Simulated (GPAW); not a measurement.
# Bands of CdTe along high-symmetry lines

CdTe (space group P6₃mc, No. 186), a = 4.633 Å and c = 7.602 Å. The bands below were taken from an LDA calculation by GPAW (a plane-wave cutoff of 450 eV). Dots are the computed points. Zero is the top of the valence band.

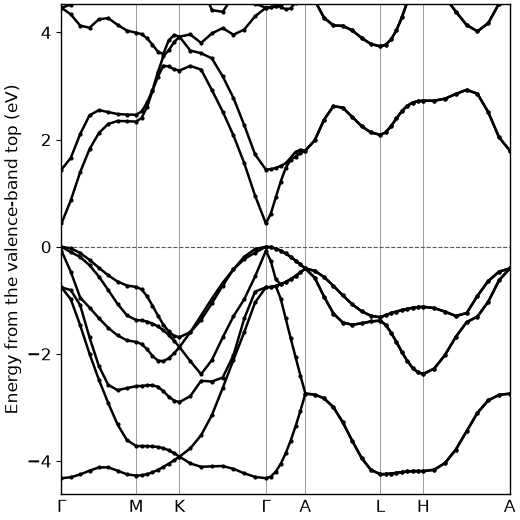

## Read from the plot

1. Where on the path does the valence band peak?
2. Where is the bottom of the conduction band?
3. Is the gap on this path direct, and how large is it?

## Answers

1. At Γ.
2. At Γ.
3. Direct, 0.43 eV.

No spin–orbit coupling is included, which for Te changes the bands noticeably.

Measured cost of this study's runs, whether or not they are used above (GPAW, LDA, CdTe, 4 atoms, cutoff 450 eV), all on 4 MPI ranks of Intel Xeon 6975P-C (Granite Rapids), shared host:

| run | k-mesh | wall time |
| --- | --- | --- |
| SCF | 6×6×4 | 11 s |
| bands | – | 19 s |

Each time is that of one step. Some steps read the files of earlier runs, which need not all be listed here.
